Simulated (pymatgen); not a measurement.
# What a change of the lattice constants does to the lines of K₂BaCdSb₂

K₂BaCdSb₂ (space group Pmc2₁, No. 26), with a = 5.105 Å, b = 10.005 Å and c = 8.648 Å (computed by DFT). Kinematic patterns for Cu Kα₁ radiation (1.5406 Å), computed for this cell and for copies with all axes scaled by −2.0 % and −1.0 %.

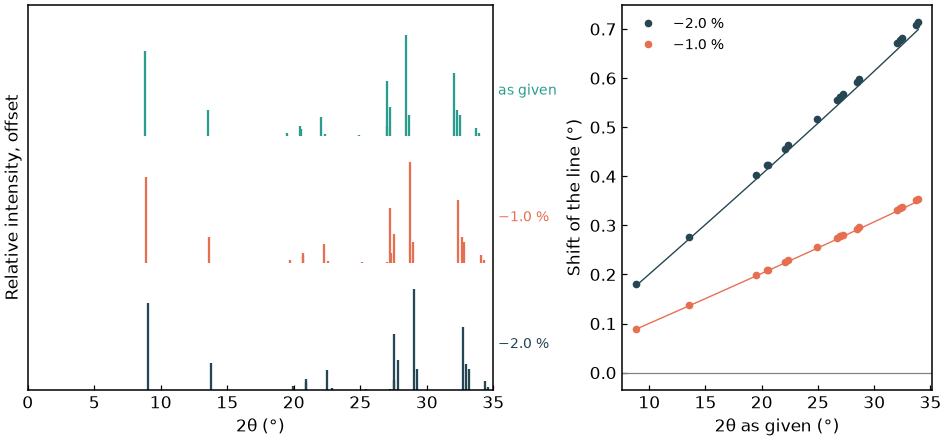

When every axis shrinks by 2.0 %, (010) at 8.83° moves by 0.18° and (032) at 33.92° by 0.71°. Differentiating Bragg's law gives Δ(2θ) = −2 tan θ · Δd/d (the curves on the right), so the same strain shifts lines at high angles most. That's why lattice constants are best taken from them. The run says nothing on whether this crystal structure is the stable one.

Run times and hardware (pymatgen, X-ray powder pattern, K2BaCdSb2): 3 runs, 1.4 s each, on 1 thread of Arm Neoverse V1, shared host.
